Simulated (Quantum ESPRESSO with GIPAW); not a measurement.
# Parts of the ¹⁷O shielding in HfO₂

HfO₂ in the orthorhombic space group P2₁2₁2. Shieldings were computed by the GIPAW method with PBEsol in Quantum ESPRESSO, after the atoms had been relaxed in the given cell. The method adds up four parts: the currents of the core electrons, of the valence electrons as smooth waves, and two corrections for what these waves miss close to the nucleus, one diamagnetic and one paramagnetic.

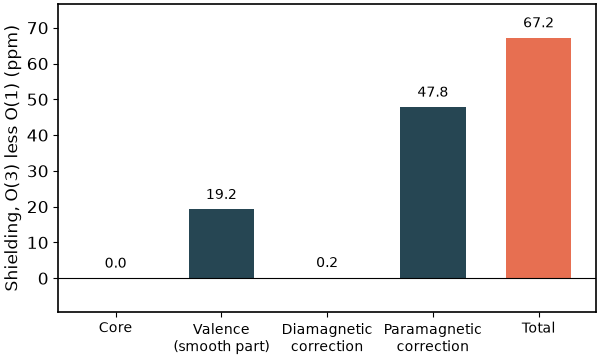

| site | neighbours | core | valence | diamagnetic corr. | paramagnetic corr. | shielding (ppm) |
| --- | --- | --- | --- | --- | --- | --- |
| O(1) | three Hf at 1.98 to 2.36 Å | 270.5 | −36.8 | 17.6 | −361.9 | −110.5 |
| O(2) | four Hf at 2.11 to 2.16 Å | 270.5 | −21.8 | 17.9 | −323.7 | −57.1 |
| O(3) | four Hf at 2.15 to 2.17 Å | 270.5 | −17.5 | 17.8 | −314.1 | −43.4 |

O(3) is shielded by 67.2 ppm more than O(1). Most of this, 47.8 ppm, comes from the paramagnetic correction. The core, though it shields strongly, is taken from the free atom and drops out of the difference. The paramagnetic part depends on how easily the field mixes filled with empty states around the atom, which is where neighbours and bonds tell. No spin–orbit coupling is included, which matters for Hf and for light atoms bound to it. This is not the usual form of HfO₂, which has the space group P2₁/c.

Wall times in the study that this comes from, which may hold more runs than are used here (PBEsol, HfO2, 12 atoms, k-mesh 4×4×4, cutoff 55 Ry), all on 4 MPI ranks of Arm Neoverse V1, shared host:

| program | run | wall time |
| --- | --- | --- |
| Quantum ESPRESSO's pw.x | SCF | 98 s |
| Quantum ESPRESSO's gipaw.x | NMR shieldings | 10 min |

Each time is that of one step. Some steps read the files of earlier runs, which need not all be listed here.

[This study's Quantum ESPRESSO runs used a patched development version (8.0dev).]
